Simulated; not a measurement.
# Electron bands of LuAl₃, by element

LuAl₃ in the cubic space group Pm3̄m; a = 4.169 Å. Calculated with the LDA functional (a plane-wave cutoff of 420 eV and 8 × 8 × 8 k-points). The size of the dots shows how much of each state lies on each element, as shares of the weight projected on atoms.

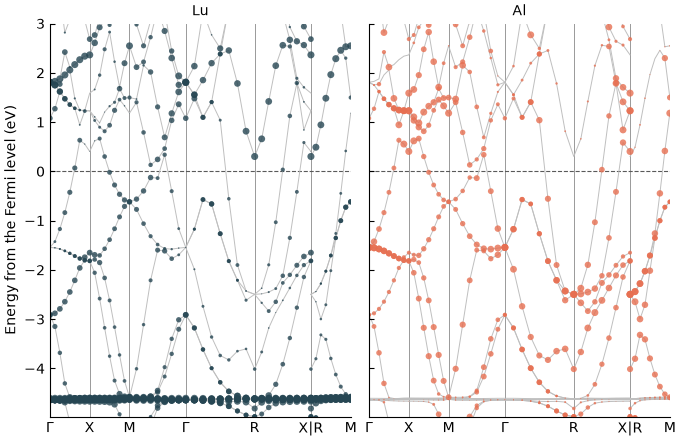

Within 0.3 eV of the Fermi level the states on these lines have 52 % of their weight on Al and 48 % on Lu.

Cost of the run (SCF, states at listed k-points, bands and DOS, LDA, LuAl3, 4 atoms, k-mesh 8×8×8, cutoff 420 eV, dense mesh 12×12×12): 3.5 s of wall time on 4 threads of Intel Xeon Platinum 8375C at 2.90GHz (Ice Lake), shared host.
